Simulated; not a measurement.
Single-point calculation, with input and output: Mo

The run: single-point calculation of Mo (6 atoms in the cell). Method and program: DFT PBE, scalar-relativistic, plane waves, PAW, no spin polarisation.

The structure derives from an entry of the Crystallography Open Database. It belongs to a series of runs on one base structure; here: band edges of the strained film's bulk. Figures and captions count atoms from 1; the log counts them from 0 in places.

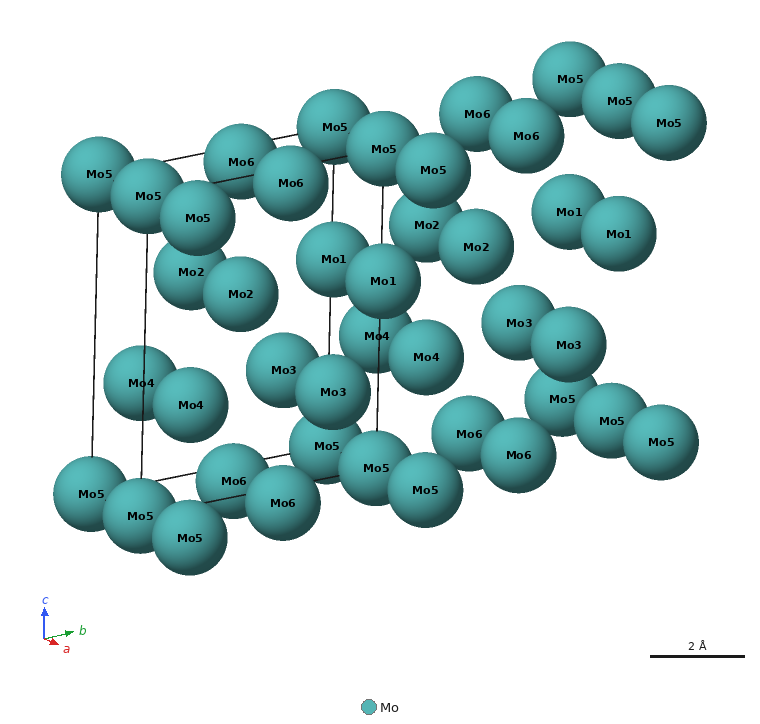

*The structure (spheres-only view of the reduced cell, repeated 2 × 2 × 1, seen slightly off an axis; atoms are numbered from 1 in the order of the input).*

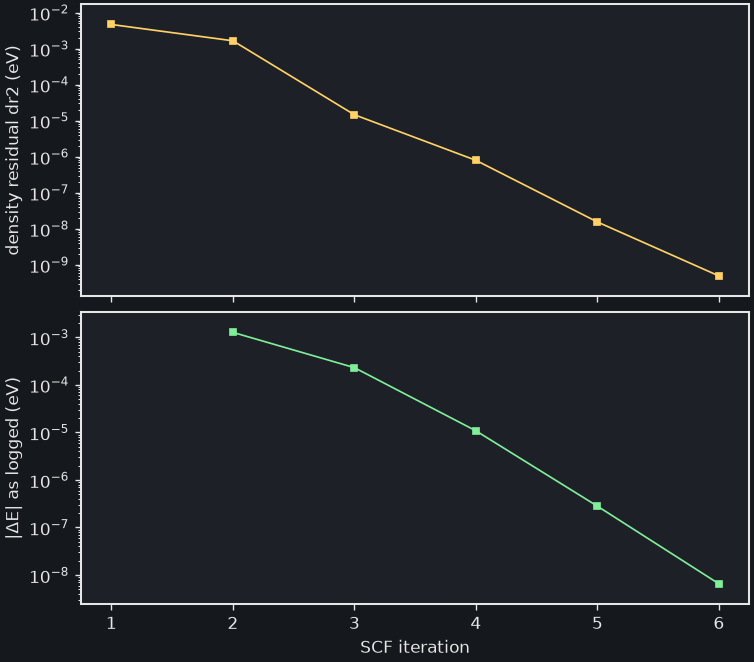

*Convergence of the self-consistent field: density residual dr2 and size of the energy change against the SCF iteration.*

The residual falls at every step.

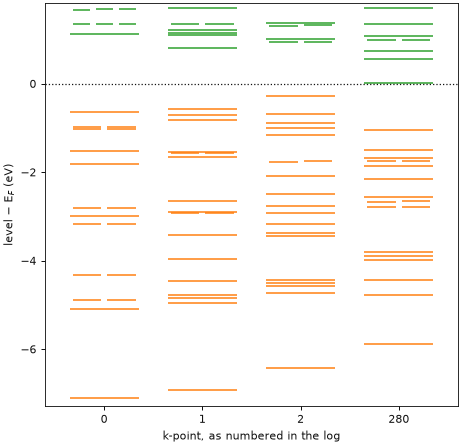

*Kohn–Sham levels near the Fermi level (dotted) at the few k-points that the log prints; levels within 0.02 eV of each other stand side by side.*

The system is metallic on the full mesh.

The input and output of the run follow.

### Input
```yaml
crystal:
  lattice:
    - [5.4697622576, -1.465e-07, 0.0011830858]
    - [-2.7348813485, 8.2046433998, 0.001440369]
    - [-0.9111600526, 1.3679753147, 2.1802016874]
  atoms:
    - { symbol: Mo, position: [0.1666666667, 0.6666666667, 0.0] }
    - { symbol: Mo, position: [0.6666666667, 0.6666666667, 0.0] }
    - { symbol: Mo, position: [0.3333333333, 0.3333333333, 0.0] }
    - { symbol: Mo, position: [0.8333333333, 0.3333333333, 0.0] }
    - { symbol: Mo, position: [0.0, 0.0, 0.0] }
    - { symbol: Mo, position: [0.5, 0.0, 0.0] }
basis:
  ecutwfc: 420
kpoints:
  mp_grid: { grid: [7, 5, 16] }
hamiltonian:
  xc: pbe
scf:
  occupations: { method: gaussian, width: 0.1 }
output:
  forces: true
  stress: true
  eigenvalues: true
```

Launch command:
```bash
dft run input.yaml --threads 4 --pin off --max-ram 10240MiB --backend cpu --events-out ev --progress --plain --runs-dir out
```

### Output
```
Engine: dft, aarch64-unknown-linux-gnu
Pseudopotentials: kind: paw
Pseudopotential: Mo, paw, valence charge 14, recommended cutoff 420 eV (normal), Mo.paw
Functional definition: PBE
  parameter kappa = 0.804
  parameter beta = 0.06672455060314922
  exchange = pbe_x(kappa = kappa, mu = beta*pi^2/3)
  correlation = pbe_c(beta = beta)
Crystal: 6 atoms, lattice volume = 97.836 Å³
Basis set: ecut = 420 eV, 1941 PW (Γ), exchange–correlation on 80×120×40 points (8 copies of the dense FFT grid, shifted against one another)
Bands: 51, of which v1, the nominal top of the filled ones, is band 42 counted from 1 (41 counted from 0)
Symmetry: 12 space group operations
Space group: P-1 (ITA 2), of the structure as read, at distance tolerance 4.6e-5 Å
k-points: 281 of 560
Non-local potential: Mo, projectors of the file, l = 0: 3, l = 1: 2, l = 2: 2, l = 3: 1
PAW form: soft (Blöchl's): semilocal exchange-correlation on the pseudo side does not see the compensation charge
PAW one-centre angular grid: Mo, 590 points (default); XC on 64 Gauss nodes
Initial density: superposition of atomic densities (neutral atoms: chi_scale 0, normalization atom), corrected by the library's trained network
Initial wavefunctions: pseudopotential atomic-orbital guess
Functional: x = pbe(κ = 0.804, μ = 0.2195149727645171), c = pbe(β = 0.06672455060314922)
SCF iter   1: F=—  HF=-29735.836612 eV  |F-HF|=—  |Δ(HF+E_count)|=         —  Δρ=2.71e-3  dr2=4.68e-3  ethr=1.77e-3  ⟨swp⟩=4.3  Hψ=45990  notcnv=0
preconditioner: auto → Kerker (q_TF=auto, 2.660 Å⁻¹)  [metal: Δε(μ)=0.004 eV  Ē_g=4.124 eV  σ=0.100 eV  W_gap=0.02  n_scr=28 (ndim 8)  ℏωp=22.5 eV  f_vac=0.000  D(μ)=4.14/eV (n_scr^D=34)]
SCF iter   2: F=—  HF=-29735.837883 eV  |F-HF|=—  |Δ(HF+E_count)|=   1.27e-3  Δρ=1.62e-3  dr2=1.65e-3  ethr=5.57e-6  ⟨swp⟩=2.7  Hψ=28417  notcnv=0
SCF iter   3: F=—  HF=-29735.837653 eV  |F-HF|=—  |Δ(HF+E_count)|=   2.30e-4  Δρ=1.81e-4  dr2=1.46e-5  ethr=1.97e-6  ⟨swp⟩=2.0  Hψ=18444  notcnv=0
SCF iter   4: F=—  HF=-29735.837642 eV  |F-HF|=—  |Δ(HF+E_count)|=   1.08e-5  Δρ=4.15e-5  dr2=7.93e-7  ethr=1.74e-8  ⟨swp⟩=2.6  Hψ=25544  notcnv=0
iter 5 did not close the SCF: its close was put off for the readings that it lacked (scf_convergence_deferred on its scf_iter line)
SCF iter   5: F=-29735.837643 eV  HF=-29735.837643 eV  |F-HF|=3.54e-9  |Δ(HF+E_count)|=   2.81e-7  Δρ=5.69e-6  dr2=1.54e-8  ethr=9.44e-10  ⟨swp⟩=1.0  Hψ=14108  notcnv=0
SCF iter   6: F=-29735.837643 eV  HF=-29735.837643 eV  |F-HF|=1.02e-10  |Δ(HF+E_count)|=   6.54e-9  Δρ=9.79e-7  dr2=4.90e-10  ethr=1.83e-11  ⟨swp⟩=4.1  Hψ=47539  notcnv=0
SCF 1 converged in 6 iterations: F = -29735.837643 eV  dr2 = 4.90e-10
  greatest PAW one-centre occupation: 0.998 electrons in one spin orbital (limit 2), on the Mo atom at site 5 (counted from 0), in its partial waves of l = 0
SCF converged after 6 iterations
Free energy (F): -29735.837643 eV
Harris-Foulkes:  -29735.837643 eV  (|F-HF|=1.02e-10)
Internal energy: -29735.816908 eV  (E = F + TS)
E sigma→0 (E₀):  -29735.827275 eV
Entropy (-TS):   -0.020735 eV (-3.456 meV/atom)
Fermi energy:    20.107549 eV
--- Per-component energies (eV) ---
  E_band       = -411.217792
  E_kinetic    = 2636.105006
  E_local      = -4894.735287  (includes V_loc(G=0)·N_el)
  E_nonlocal   = 854.591924
  E_hartree    = 1612.566917
  E_xc         = -1098.167578
  E_vxc        = -1370.303593  (∫ρ·V_xc dr)
  E_paw        = -19206.389874  (= ΣΔE_a)
  E_vpaw       = -862.010286  (= ΣTr[D̂ρ^β])
  E_aug_tail   = 0.000258  (compensation charges beyond the density's cutoff)
  E_ewald      = -9639.788273
  E_smearing   = -0.020735  (= −TS)
  E_closure    = 0.000000  (closes the sum)
  Σ components = -29735.837643   (vs F -29735.837643, Δ=0.00e0)
--- Forces (eV/Å), atoms counted from 1 ---
  atom   1  Mo     0.00000000     0.00000000    -0.00000000
  atom   2  Mo     0.00000000     0.00000000     0.00000000
  atom   3  Mo     0.00000000     0.00000000     0.00000000
  atom   4  Mo    -0.00000000    -0.00000000     0.00000000
  atom   5  Mo     0.00000000     0.00000000    -0.00000000
  atom   6  Mo     0.00000000     0.00000000    -0.00000000
  max |Σ_I F_I| component: 6.04e-27 eV/Å
--- Stress (GPa, compression-positive) ---
       -5.030842       2.104092      -0.014332
        2.104092     -15.932200      -0.005149
       -0.014332      -0.005149      -0.005842
  P = ⅓ Tr σ = -6.9896 GPa (-69.896 kbar)
--- Band table (eV; the first three rows and the last of 281) ---
  k-point 0: bands = ["-41.1975", "-41.0481", "-41.0481", "-40.9806", "-40.9806", "-40.9477", "-15.8196", "-15.6464", "-15.6464", "-15.4776", "-15.4776", "-14.9986", "-14.9713", "-14.9713", "-14.7756", "-14.7756", "-14.6337", "-14.6155", "-14.6155", "-14.5490", "-14.5002", "-14.5002", "-14.4975", "-14.4875", "13.0102", "15.0118", "15.2087", "15.2087", "15.7842", "15.7842", "16.9331", "16.9331", "17.1139", "17.2950", "17.2950", "18.2906", "18.5752", "19.0698", "19.0698", "19.1256", "19.1256", "19.4647", "21.2364", "21.4557", "21.4637", "21.4637", "21.7771", "21.7914", "21.7914", "22.0073", "22.0796"]
  k-point 1: bands = ["-41.1878", "-41.0674", "-41.0239", "-40.9905", "-40.9604", "-40.9477", "-15.7908", "-15.6634", "-15.6154", "-15.5922", "-15.3370", "-15.0791", "-15.0013", "-14.9033", "-14.8044", "-14.7663", "-14.6567", "-14.6428", "-14.6085", "-14.5792", "-14.5409", "-14.5222", "-14.5222", "-14.5088", "13.1877", "15.1453", "15.2513", "15.3339", "15.6373", "16.1491", "16.6808", "17.1790", "17.1857", "17.2095", "17.4456", "18.4589", "18.5306", "18.5315", "18.5682", "19.2897", "19.3979", "19.5249", "20.9197", "21.2113", "21.2491", "21.3123", "21.4446", "21.4592", "21.8195", "22.0855", "22.2045"]
  k-point 2: bands = ["-41.1601", "-41.0787", "-40.9984", "-40.9885", "-40.9479", "-40.9328", "-15.7136", "-15.6599", "-15.6541", "-15.5855", "-15.2187", "-15.1785", "-15.0108", "-14.9177", "-14.8690", "-14.7700", "-14.7453", "-14.6910", "-14.6757", "-14.6568", "-14.6094", "-14.5743", "-14.5628", "-14.5338", "13.6884", "15.3822", "15.5279", "15.6101", "15.6634", "16.6657", "16.7382", "16.9300", "17.1905", "17.3384", "17.6041", "18.0177", "18.3446", "18.3640", "18.9547", "19.1012", "19.2243", "19.4184", "19.8310", "21.0377", "21.0554", "21.1118", "21.4102", "21.4274", "21.4799", "22.0014", "22.0993"]
  k-point 280: bands = ["-41.1331", "-41.0667", "-41.0126", "-40.9978", "-40.9918", "-40.9780", "-15.5747", "-15.5126", "-15.4307", "-15.3876", "-15.2655", "-15.1747", "-14.9899", "-14.9436", "-14.9277", "-14.9236", "-14.7782", "-14.7000", "-14.6455", "-14.6414", "-14.6152", "-14.5941", "-14.5707", "-14.5352", "14.2119", "15.3362", "15.6712", "16.1114", "16.2006", "16.2949", "17.3194", "17.3258", "17.4361", "17.4469", "17.5387", "17.9591", "18.2447", "18.3580", "18.3622", "18.4154", "18.6174", "19.0520", "20.1275", "20.6644", "20.8368", "21.0880", "21.0917", "21.1929", "21.4502", "21.8108", "21.9742"]
```

### Key numbers

```tsv
quantity	value
outcome	converged
space group (tolerance 0.01 Å)	C2/m (12)
electrons treated	84
free energy	−29735.8376 eV
Fermi energy	20.108 eV
gap on the k-point mesh	none (metallic)
pressure	−6.99 GPa
largest force (length of the vector)	under 0.001 eV/Å
hardware	4 threads of Arm Neoverse V1, 24 GiB of memory available, shared host
wall time	18 s (CPU time 72 s)
peak memory	1.1 GiB
```
